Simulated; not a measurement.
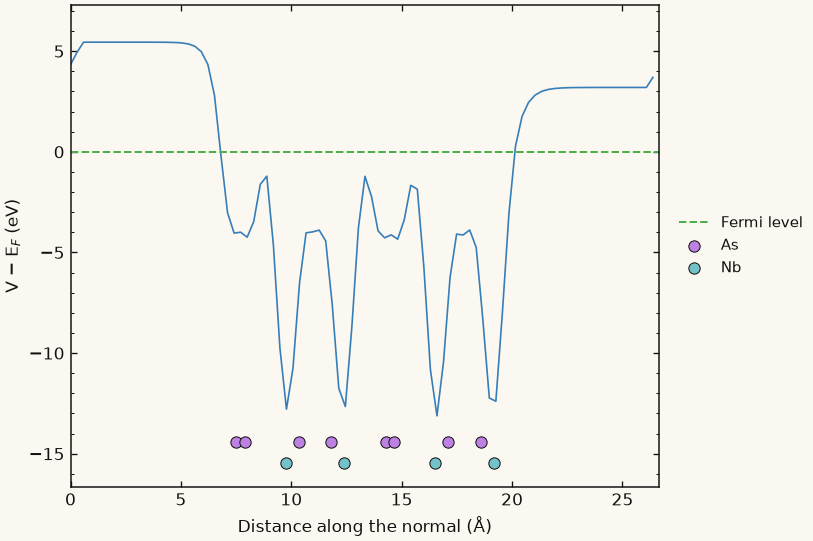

Plane-averaged electrostatic potential energy of an electron across the slab; circles at the bottom mark the heights of the atoms.

System: a (001) slab cut from NbAs2 (C2/m), ended by Nb above and As below, 12 atoms in the cell.

```
As Nb
1.0
     3.36132    0.00000    0.00000
    -1.68066    4.66652    0.00000
     0.00000    0.00000   26.67599
As Nb
8 4
Direct
  0.55658 0.07650 0.28115
  0.29733 0.55799 0.29551
  0.99223 0.94779 0.38781
  0.27030 0.50393 0.44275
  0.96520 0.89374 0.53505
  0.70595 0.37523 0.54941
  0.40085 0.76503 0.64171
  0.67892 0.32118 0.69665
  0.70816 0.37965 0.36561
  0.55437 0.07207 0.46495
  0.11678 0.19689 0.61951
  0.96299 0.88931 0.71885
```

Level of theory: DFT PBEsol, scalar-relativistic, plane waves, PAW, no spin polarisation, 11×8×1 k mesh, 420 eV cutoff, Gaussian smearing of 0.1 eV.

> Read off the work function of each face.

The work function is 3.20 eV at the right face and 5.45 eV at the left.

> Do the two faces differ, and what does that say about the slab's dipole?

The vacuum level is 2.25 eV higher at the left than at the right, so the slab carries a dipole along its normal; the ramp in the vacuum, at or near the edge of the plot, is the dipole correction that keeps each side flat.

> How thick are slab and vacuum?

The outermost atoms are 11.7 Å apart, which leaves 15.0 Å of vacuum in a cell 26.7 Å high.

The atoms aren't at rest in this cell (largest force 1.5 eV/Å), so the relaxed material can differ.

The PBEsol single point behind this (12 atoms in its input) took 70 s of wall time on one thread of AMD EPYC 9R45 (Zen 5), with a peak memory of 1.5 GiB. Command: `dft run input.yaml --threads 1 --pin off --max-ram 2560MiB --backend cpu --events-out ev --progress --plain --runs-dir out`. The host was shared, and the program was a development build.
